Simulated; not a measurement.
**Al₂P (quartet): one geometry, many settings at a displaced geometry (v2)**

Aim: run Al₂P (quartet) at one geometry under a spread of methods and options, and see what each costs and gives.

Computed with an electronic-structure code, Gaussian basis. Level: the settings change from run to run.

38 further runs of the same task are left out: 14 for a known fault of the program, 11 that didn't finish, 13 set aside as unsound or not needed.

## 1. What is computed

The geometry is a PBE0/def2-TZVP stationary point (not a proven minimum) with its atoms shifted at random (size 0.100 Å).

3 atoms, charge 0, spin multiplicity 4.

Atoms are counted from 1 here; the program's logs count them from 0.

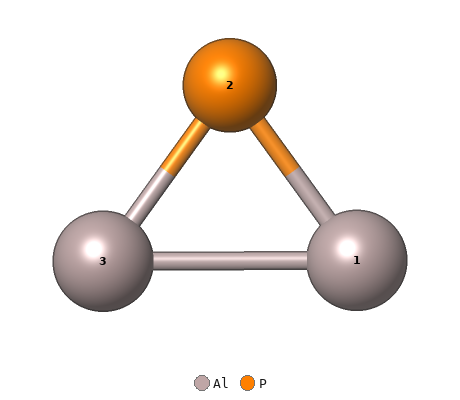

The structure; aluminium light grey, phosphorus orange; atoms are numbered from 1 in the order of the file.

## 2. BCCD on UHF/STO-3G

Input file in.yaml:

```yaml
crystal:
  periodic: [false, false, false]
  atoms:
    - {symbol: Al, position_ang: [0.088160, -0.660714, -1.338012]}
    - {symbol: P, position_ang: [-0.076715, 1.172059, 0.006282]}
    - {symbol: Al, position_ang: [-0.000094, -0.684764, 1.330801]}
basis:
  gaussian: {orbitals: STO-3G}
magnetization: {spin_polarized: true, initial_magnetization: 3}
correlation: {method: bccd, electrons: outside_noble_gas}
accuracy: high
output: {forces: true}
```

Started as:

```console
> dft run in.yaml --threads 1 --pin off --events-out ev --progress --plain --max-ram 2393MiB
```

Standard output:

```text
Functional definition: HF
  name "HF"
  cite "Fock, Z. Phys. 61, 126 (1930) doi:10.1007/BF01340294"
  parent pbe
  exchange = exact_x
  correlation = 0
496 factors; integrals over basis functions are off by at most 5.3e-9 eV
mean field evaluation 1: about -22168.1396 eV, gradient 1.3e1 eV
mean field evaluation 2: about -22168.1693 eV, gradient 1.3e1 eV
mean field evaluation 4: about -22170.0311 eV, gradient 1.7e0 eV
mean field evaluation 8: about -22170.1010 eV, gradient 1.5e-2 eV
mean field evaluation 16: about -22169.5780 eV, gradient 6.4e0 eV
mean field evaluation 32: about -22168.7912 eV, gradient 8.6e0 eV
mean field evaluation 64: about -22168.8260 eV, gradient 7.3e0 eV
mean field evaluation 96: about -22170.2044 eV, gradient 1.4e-1 eV
mean field evaluation 128: about -22170.1154 eV, gradient 1.1e0 eV
mean field evaluation 160: about -22164.2269 eV, gradient 6.7e-4 eV
mean field evaluation 192: about -22167.5758 eV, gradient 6.6e0 eV
mean field evaluation 224: about -22169.1618 eV, gradient 1.3e-2 eV
mean field evaluation 256: about -22167.1102 eV, gradient 1.7e-1 eV
mean field evaluation 288: about -22166.8417 eV, gradient 4.0e-3 eV
mean field evaluation 320: about -22167.0224 eV, gradient 1.1e0 eV
mean field evaluation 352: about -22167.2619 eV, gradient 3.2e-1 eV
mean field evaluation 384: about -22167.1933 eV, gradient 1.1e0 eV
mean field evaluation 416: about -22169.9304 eV, gradient 5.5e-4 eV
mean field evaluation 448: about -22167.6197 eV, gradient 2.7e-1 eV
mean field evaluation 480: about -22167.1036 eV, gradient 8.7e-4 eV
mean field evaluation 512: about -22166.4170 eV, gradient 3.4e-3 eV
mean field evaluation 544: about -22165.9922 eV, gradient 1.9e-2 eV
mean field evaluation 576: about -22170.2043 eV, gradient 1.5e-1 eV
mean field evaluation 608: about -22170.2085 eV, gradient 1.8e-2 eV
mean field evaluation 640: about -22169.1574 eV, gradient 1.3e-2 eV
mean field evaluation 672: about -22167.1118 eV, gradient 2.6e-2 eV
mean field evaluation 704: about -22166.8226 eV, gradient 3.6e0 eV
mean field evaluation 736: about -22166.6668 eV, gradient 7.5e-1 eV
mean field evaluation 768: about -22167.6510 eV, gradient 4.6e-4 eV
mean field -22170.20729403 eV, -814.7400905493 hartree, gradient 1.6e-8 eV, S^2 3.799070; 29 other end points of the search recorded, 0 dependent functions left out
determinant -22170.20729403 eV, -814.7400905493 hartree, with singles and doubles -22172.51058449 eV, -814.8247349124 hartree
determinant -22170.20604984 eV, -814.7400448263 hartree, with singles and doubles -22172.50764484 eV, -814.8246268823 hartree
determinant -22170.10098169 eV, -814.7361836430 hartree, with singles and doubles -22172.94650176 eV, -814.8407545768 hartree
determinant -22169.93037647 eV, -814.7299140168 hartree, with singles and doubles -22172.57166424 eV, -814.8269795521 hartree
determinant -22169.73161079 eV, -814.7226095127 hartree, with singles and doubles -22172.25068235 eV, -814.8151836850 hartree
determinant -22169.16053743 eV, -814.7016229538 hartree, with singles and doubles -22171.29036511 eV, -814.7798926776 hartree
determinant -22169.15742787 eV, -814.7015086796 hartree, with singles and doubles -22171.28896718 eV, -814.7798413044 hartree
determinant -22168.17566856 eV, -814.6654296906 hartree, with singles and doubles -22170.67231604 eV, -814.7571797931 hartree
determinant -22168.16518508 eV, -814.6650444297 hartree, with singles and doubles -22170.66099118 eV, -814.7567636121 hartree
determinant -22167.89614413 eV, -814.6551573570 hartree, with singles and doubles -22171.11608731 eV, -814.7734880865 hartree
determinant -22167.65101319 eV, -814.6461489614 hartree, with singles and doubles -22170.69091271 eV, -814.7578632081 hartree
determinant -22167.61672995 eV, -814.6448890755 hartree, with singles and doubles -22170.69830556 eV, -814.7581348903 hartree
determinant -22167.50153584 eV, -814.6406557699 hartree, with singles and doubles -22170.50449166 eV, -814.7510123609 hartree
determinant -22167.10749205 eV, -814.6261749277 hartree, with singles and doubles -22169.74266032 eV, -814.7230155754 hartree
determinant -22167.10680154 eV, -814.6261495519 hartree, with singles and doubles -22169.74353973 eV, -814.7230478933 hartree
determinant -22167.10360072 eV, -814.6260319240 hartree, with singles and doubles -22169.76586327 eV, -814.7238682682 hartree
determinant -22166.84375486 eV, -814.6164827649 hartree, with singles and doubles -22168.82066812 eV, -814.6891329871 hartree
determinant -22166.84170383 eV, -814.6164073909 hartree, with singles and doubles -22168.81768892 eV, -814.6890235033 hartree
determinant -22166.74171163 eV, -814.6127327452 hartree, with singles and doubles -22170.23130017 eV, -814.7409727587 hartree
determinant -22170.20729403 eV, -814.7400905493 hartree, with singles and doubles -22172.55426651 eV, -814.8263401970 hartree
determinant -22170.20604984 eV, -814.7400448263 hartree, with singles and doubles -22172.55268836 eV, -814.8262822011 hartree
determinant -22170.10098169 eV, -814.7361836430 hartree, with singles and doubles -22172.93970438 eV, -814.8405047778 hartree
determinant -22169.93037647 eV, -814.7299140168 hartree, with singles and doubles -22172.56989914 eV, -814.8269146858 hartree
15 core orbitals not correlated: weight in the atoms' cores, before any rotation towards them, 0.999 or more for the frozen orbitals, at most 0.000 for the correlated occupied ones
reference -22170.10098169 eV, -814.7361836430 hartree; 7, 4 occupied and 5, 8 virtual orbitals, 496 factors
second order -1.94162880 eV of doubles, -0.00000000 eV of singles
cycle   1  -2.78887125 eV  change    5.0e-2 eV  update   2.7e-2
cycle   2  -2.78672431 eV  change    2.1e-3 eV  update   5.4e-3
cycle   3  -2.77987993 eV  change    6.8e-3 eV  update   3.1e-3
cycle   4  -2.78030688 eV  change   -4.3e-4 eV  update   1.8e-3
cycle   5  -2.78007139 eV  change    2.4e-4 eV  update   9.6e-4
cycle   6  -2.78002128 eV  change    5.0e-5 eV  update   4.5e-4
cycle   7  -2.78000612 eV  change    1.5e-5 eV  update   2.0e-4
cycle   8  -2.78003769 eV  change   -3.2e-5 eV  update   8.3e-5
cycle   9  -2.78004929 eV  change   -1.2e-5 eV  update   3.6e-5
cycle  10  -2.78004865 eV  change    6.4e-7 eV  update   1.6e-5
cycle  11  -2.78004856 eV  change    8.4e-8 eV  update   8.5e-6
cycle  12  -2.78005069 eV  change   -2.1e-6 eV  update   3.9e-6
cycle  13  -2.78005102 eV  change   -3.3e-7 eV  update   1.6e-6
cycle  14  -2.78005144 eV  change   -4.3e-7 eV  update   7.3e-7
cycle  15  -2.78005128 eV  change    1.6e-7 eV  update   4.4e-7
cycle  16  -2.78005151 eV  change   -2.3e-7 eV  update   2.7e-7
cycle  17  -2.78005139 eV  change    1.2e-7 eV  update   1.7e-7
cycle  18  -2.78005146 eV  change   -7.7e-8 eV  update   9.8e-8
cycle  19  -2.78005145 eV  change    1.2e-8 eV  update   6.2e-8
cycle  20  -2.78005129 eV  change    1.7e-7 eV  update   1.2e-7
cycle  21  -2.78005129 eV  change   -7.7e-9 eV  update   7.0e-8
cycle  22  -2.78005128 eV  change    8.8e-9 eV  update   3.6e-8
cycle  23  -2.78005130 eV  change   -1.4e-8 eV  update   1.9e-8
cycle  24  -2.78005131 eV  change   -8.6e-9 eV  update   1.0e-8
cycle  25  -2.78005131 eV  change    1.3e-9 eV  update   4.7e-9
cycle  26  -2.78005130 eV  change    1.6e-9 eV  update   2.0e-9
cycle  27  -2.78005130 eV  change   2.0e-10 eV  update   1.0e-9
cycle  28  -2.78005130 eV  change   8.6e-11 eV  update  4.3e-10
WARN: the results are in doubt because among natural orbitals full CI differs from the method by -0.089 eV
the calculation of the forces begins
mean field evaluation 800: about -22170.0778 eV, gradient 7.8e-2 eV
Total energy: -22172.88103300 eV, -814.8383486441 hartree
Atom 0 at     0.088160    -0.660714    -1.338012 Å, force    -0.157236     1.037982     2.658707 eV/Å
Atom 1 at    -0.076715     1.172059     0.006282 Å, force     0.139835    -2.143816     0.002911 eV/Å
Atom 2 at    -0.000094    -0.684764     1.330801 Å, force     0.017401     1.105835    -2.661618 eV/Å
Dipole moment:     0.035926    -0.549087    -0.002553 e Å
In doubt: among natural orbitals full CI differs from the method by -0.089 eV
```

Run time: 19 s. Hardware: 1 thread of AMD EPYC, shared host.

From the report: ⟨S²⟩ of the determinant 3.796 (pure quartet: 3.75); correlation -2.7801 eV; largest double amplitude 0.08. Mind the lines of doubt at the end of the log.

## 3. CCSD on UHF/cc-pVDZ

Changes to in.yaml since step 2:

```diff
@@ -7,6 +7,5 @@
 basis:
-  gaussian: {orbitals: STO-3G}
+  gaussian: {orbitals: cc-pVDZ}
 magnetization: {spin_polarized: true, initial_magnetization: 3}
-correlation: {method: bccd, electrons: outside_noble_gas}
-accuracy: high
-output: {forces: true}
+correlation: {method: ccsd, electrons: outside_noble_gas, diis_vectors: 4}
+scf: {lower_state_search: off}
```

Same command.

Standard output:

```text
Functional definition: HF
  name "HF"
  cite "Fock, Z. Phys. 61, 126 (1930) doi:10.1007/BF01340294"
  parent pbe
  exchange = exact_x
  correlation = 0
these checks for a lower state are left out or cut short: stability, starts, cluster_reference, orbital_swaps, neighbouring_geometries, increment
556 factors; integrals over basis functions are off by at most 6.4e-4 eV
mean field evaluation 1: about -22435.0622 eV, gradient 8.7e0 eV
mean field evaluation 2: about -22435.3087 eV, gradient 8.8e0 eV
mean field evaluation 4: about -22436.3644 eV, gradient 2.1e0 eV
mean field evaluation 8: about -22436.5446 eV, gradient 3.0e-1 eV
mean field evaluation 16: about -22436.5551 eV, gradient 2.7e-6 eV
mean field -22436.55505549 eV, -824.5281902461 hartree, gradient 2.8e-6 eV, S^2 3.789889; 0 other end points of the search recorded, 0 dependent functions left out
15 core orbitals not correlated: weight in the atoms' cores, before any rotation towards them, 1.000 or more for the frozen orbitals, at most 0.000 for the correlated occupied ones
reference -22436.55505549 eV, -824.5281902461 hartree; 7, 4 occupied and 32, 35 virtual orbitals, 556 factors
second order -5.28135012 eV of doubles, -0.00000000 eV of singles
cycle   1  -5.60571733 eV  change   -3.2e-1 eV  update   1.0e-1
cycle   2  -5.85813302 eV  change   -2.5e-1 eV  update   4.0e-2
cycle   3  -5.94270503 eV  change   -8.5e-2 eV  update   2.5e-2
cycle   4  -5.94212277 eV  change    5.8e-4 eV  update   8.8e-3
cycle   5  -5.94548838 eV  change   -3.4e-3 eV  update   3.9e-3
cycle   6  -5.94486763 eV  change    6.2e-4 eV  update   1.5e-3
cycle   7  -5.94624060 eV  change   -1.4e-3 eV  update   7.8e-4
cycle   8  -5.94633172 eV  change   -9.1e-5 eV  update   3.4e-4
cycle   9  -5.94664401 eV  change   -3.1e-4 eV  update   1.8e-4
cycle  10  -5.94667035 eV  change   -2.6e-5 eV  update   7.7e-5
cycle  11  -5.94663541 eV  change    3.5e-5 eV  update   3.3e-5
cycle  12  -5.94665325 eV  change   -1.8e-5 eV  update   1.5e-5
cycle  13  -5.94665141 eV  change    1.8e-6 eV  update   7.2e-6
Total energy: -22442.50170690 eV, -824.7467256546 hartree
Checks for a lower state left out: stability, starts, cluster_reference, orbital_swaps, neighbouring_geometries, increment
```

Wall time 2.9 s (1 thread of AMD EPYC, shared host).

From the report: ⟨S²⟩ of the determinant 3.790 (pure quartet: 3.75); correlation -5.9467 eV; T1 0.032; largest double amplitude 0.08.

## 4. BCCD on UHF/cc-pVDZ

Changes to in.yaml since step 3:

```diff
@@ -9,3 +9,2 @@
 magnetization: {spin_polarized: true, initial_magnetization: 3}
-correlation: {method: ccsd, electrons: outside_noble_gas, diis_vectors: 4}
-scf: {lower_state_search: off}
+correlation: {method: bccd, electrons: outside_noble_gas}
```

Launched as before.

Standard output:

```text
Functional definition: HF
  name "HF"
  cite "Fock, Z. Phys. 61, 126 (1930) doi:10.1007/BF01340294"
  parent pbe
  exchange = exact_x
  correlation = 0
556 factors; integrals over basis functions are off by at most 6.4e-4 eV
mean field evaluation 1: about -22435.0622 eV, gradient 8.7e0 eV
mean field evaluation 2: about -22435.3087 eV, gradient 8.8e0 eV
mean field evaluation 4: about -22436.3644 eV, gradient 2.1e0 eV
mean field evaluation 8: about -22436.5446 eV, gradient 3.0e-1 eV
mean field evaluation 16: about -22436.5551 eV, gradient 2.7e-6 eV
mean field evaluation 32: about -22434.7049 eV, gradient 8.0e0 eV
mean field evaluation 64: about -22436.5546 eV, gradient 6.2e-2 eV
mean field evaluation 96: about -22436.5126 eV, gradient 6.3e-1 eV
mean field evaluation 128: about -22435.8784 eV, gradient 5.2e-1 eV
mean field evaluation 160: about -22435.7657 eV, gradient 8.2e-2 eV
mean field evaluation 192: about -22434.9709 eV, gradient 3.4e-3 eV
mean field evaluation 224: about -22434.6834 eV, gradient 3.7e-1 eV
mean field evaluation 256: about -22433.9456 eV, gradient 3.7e-3 eV
mean field evaluation 288: about -22434.7589 eV, gradient 2.1e-3 eV
mean field evaluation 320: about -22433.8545 eV, gradient 4.9e-1 eV
mean field evaluation 352: about -22433.2421 eV, gradient 8.1e-2 eV
mean field evaluation 384: about -22433.6590 eV, gradient 8.2e-3 eV
mean field evaluation 416: about -22433.8858 eV, gradient 7.0e-3 eV
mean field evaluation 448: about -22432.6963 eV, gradient 1.7e0 eV
mean field evaluation 480: about -22432.2210 eV, gradient 5.1e0 eV
mean field evaluation 512: about -22433.4683 eV, gradient 2.3e-2 eV
mean field evaluation 544: about -22435.0422 eV, gradient 6.2e0 eV
mean field evaluation 576: about -22435.7664 eV, gradient 5.7e-3 eV
mean field evaluation 608: about -22434.8939 eV, gradient 7.4e-2 eV
mean field evaluation 640: about -22434.5893 eV, gradient 2.5e-2 eV
mean field evaluation 672: about -22433.8434 eV, gradient 4.6e-3 eV
mean field evaluation 704: about -22434.7589 eV, gradient 5.9e-3 eV
mean field evaluation 736: about -22434.2116 eV, gradient 1.0e-3 eV
mean field evaluation 768: about -22433.8838 eV, gradient 2.4e-1 eV
mean field evaluation 800: about -22433.6590 eV, gradient 7.2e-3 eV
mean field evaluation 832: about -22432.8353 eV, gradient 2.4e-3 eV
mean field evaluation 864: about -22432.9264 eV, gradient 1.2e-3 eV
mean field evaluation 896: about -22432.8434 eV, gradient 5.7e0 eV
mean field evaluation 928: about -22435.5303 eV, gradient 1.1e0 eV
mean field -22436.55505549 eV, -824.5281902461 hartree, gradient 2.8e-6 eV, S^2 3.789889; 25 other end points of the search recorded, 0 dependent functions left out
determinant -22436.55505549 eV, -824.5281902461 hartree, with singles and doubles -22442.50054387 eV, -824.7466829139 hartree
determinant -22435.82362605 eV, -824.5013107098 hartree, with singles and doubles -22441.63600593 eV, -824.7149117308 hartree
determinant -22435.82111191 eV, -824.5012183170 hartree, with singles and doubles -22441.63459209 eV, -824.7148597732 hartree
determinant -22435.76643641 eV, -824.4992090294 hartree, with singles and doubles -22441.68118128 eV, -824.7165718941 hartree
determinant -22434.97091448 eV, -824.4699741376 hartree, with singles and doubles -22440.98942229 eV, -824.6911502201 hartree
determinant -22434.89397958 eV, -824.4671468323 hartree, with singles and doubles -22440.92609666 eV, -824.6888230463 hartree
determinant -22434.75891918 eV, -824.4621834542 hartree, with singles and doubles -22440.58986668 eV, -824.6764668222 hartree
determinant -22434.74486861 eV, -824.4616671052 hartree, with singles and doubles -22440.63044174 eV, -824.6779579283 hartree
determinant -22434.58920909 eV, -824.4559467235 hartree, with singles and doubles -22440.69269372 eV, -824.6802456465 hartree
determinant -22434.21155878 eV, -824.4420683306 hartree, with singles and doubles -22440.03841616 eV, -824.6562013895 hartree
determinant -22433.94557101 eV, -824.4322934602 hartree, with singles and doubles -22439.73615968 eV, -824.6450936688 hartree
determinant -22433.88575559 eV, -824.4300952840 hartree, with singles and doubles -22439.77975815 eV, -824.6466958829 hartree
determinant -22433.84339119 eV, -824.4285384209 hartree, with singles and doubles -22440.06127614 eV, -824.6570414785 hartree
determinant -22433.65889177 eV, -824.4217581925 hartree, with singles and doubles -22439.25345854 eV, -824.6273547292 hartree
determinant -22433.46814646 eV, -824.4147484317 hartree, with singles and doubles -22439.40568703 eV, -824.6329490230 hartree
determinant -22433.24264273 eV, -824.4064613222 hartree, with singles and doubles -22438.70036699 eV, -824.6070289893 hartree
15 core orbitals not correlated: weight in the atoms' cores, before any rotation towards them, 1.000 or more for the frozen orbitals, at most 0.000 for the correlated occupied ones
reference -22436.55505549 eV, -824.5281902461 hartree; 7, 4 occupied and 32, 35 virtual orbitals, 556 factors
second order -5.28135012 eV of doubles, -0.00000000 eV of singles
cycle   1  -5.91852838 eV  change    2.7e-2 eV  update   2.1e-2
cycle   2  -5.92385800 eV  change   -5.3e-3 eV  update   7.5e-3
cycle   3  -5.92476935 eV  change   -9.1e-4 eV  update   2.8e-3
cycle   4  -5.92306366 eV  change    1.7e-3 eV  update   1.2e-3
cycle   5  -5.92386049 eV  change   -8.0e-4 eV  update   6.9e-4
cycle   6  -5.92412122 eV  change   -2.6e-4 eV  update   2.5e-4
cycle   7  -5.92416585 eV  change   -4.5e-5 eV  update   1.0e-4
cycle   8  -5.92419086 eV  change   -2.5e-5 eV  update   4.8e-5
cycle   9  -5.92418964 eV  change    1.2e-6 eV  update   2.2e-5
cycle  10  -5.92419171 eV  change   -2.1e-6 eV  update   1.1e-5
Total energy: -22442.47924720 eV, -824.7459002757 hartree
```

It took 44 s on 1 thread of AMD EPYC, shared host.

From the report: ⟨S²⟩ of the determinant 3.790 (pure quartet: 3.75); correlation -5.9242 eV; largest double amplitude 0.08.

(Continued in part 2 of 2.)
